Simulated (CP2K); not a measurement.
System: RbBr, space group Fm-3m (No. 225).

Starting cell:
```xyz
2
Lattice="4.8465 0.0000 0.0000 2.4233 4.1972 0.0000 2.4233 1.3991 3.9572" Properties=species:S:1:pos:R:3 pbc="T T T"
Rb    0.0000    0.0000    0.0000
Br    4.8465    2.7981    1.9786
```

Computed with CP2K 2026.2: DFT in Gaussian orbitals with a plane-wave density, no spin polarisation; energies at scaled volumes of the given cell, shape and fractions fixed, counted from the fit's minimum, third-order Birch-Murnaghan fit. Level: PBEsol.

k mesh 7×7×7; occupations Fermi–Dirac; smearing width 0.01 eV; potentials GTH PBE with UZH TZVP basis; density cutoff 6123 eV; program settings ngrids 5, basis sets Rb TZVP-MOLOPT-PBE-GTH-q9, basis sets Br TZVP-MOLOPT-PBE-GTH-q7, cutoff ry 450 Ry, rel cutoff ry 60 Ry.

What does the calculation give for the energy and pressure against volume? The volume takes the values 37.83, 38.64, 39.44, 40.25, 41.05, 41.86, 42.66 Å³/atom.

A third-order Birch–Murnaghan fit gives V0 = 40.91 Å³/atom, B0 = 13.7 GPa and B′ = 5.2. The energy is 11.54 meV/atom at volume 37.83 Å³/atom and 2.95 meV/atom at 42.66 Å³/atom; the lowest computed point is at volume 41.05 Å³/atom (0.02 meV/atom), and no other minimum shows. The pressure falls from 1.30 GPa at volume 37.83 Å³/atom to −0.52 GPa at 42.66 Å³/atom, and changes sign near 40.91 Å³/atom.

```tsv
volume (Å³/atom)	energy (meV/atom)	pressure (GPa)
37.83	11.54	1.30
38.64	6.02	0.90
39.44	2.40	0.55
40.25	0.46	0.23
41.05	0.02	-0.05
41.86	0.90	-0.30
42.66	2.95	-0.52
```

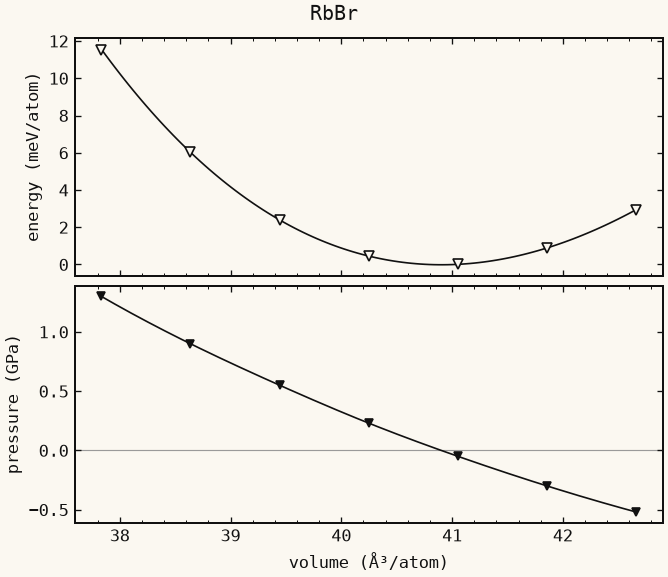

Time and hardware: the PBEsol equation of state behind this (2 atoms in its input) took 2 min on 2 threads of Arm Neoverse V2. The host was shared, so the time is rough.
